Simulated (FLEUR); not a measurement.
# Magnetic order in a calculation of MnSi

MnSi (space group P2₁3, No. 198). Collinear spins, PBE in FLEUR. Arrows show the moments; their direction in space is only a way to draw them. Other atoms are drawn small. Thin lines mark a cell that repeats in the calculation.

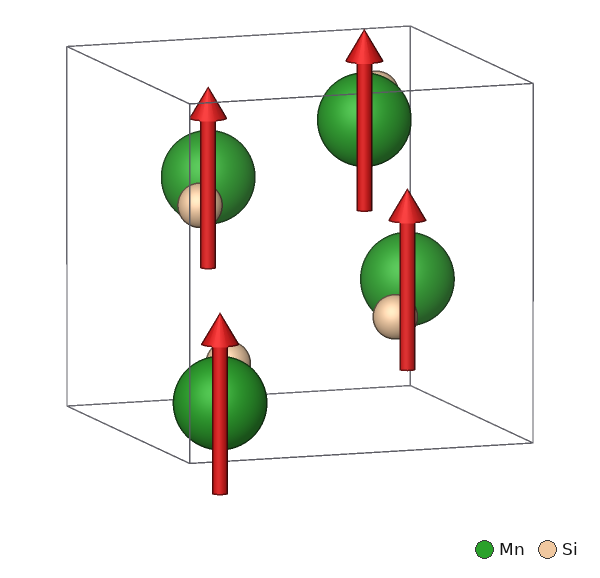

The Mn atoms carry 1.06 μB each, as FLEUR attributes them to the atoms. All Mn moments point the same way: the order is ferromagnetic. One run doesn't tell whether another order has a lower energy.

Measured cost: 7.4 min on 4 MPI ranks of Arm Neoverse V2, shared host (FLEUR, SCF, PBE, LAPW, spin-polarised, MnSi, 8 atoms, k-mesh 6×6×6).
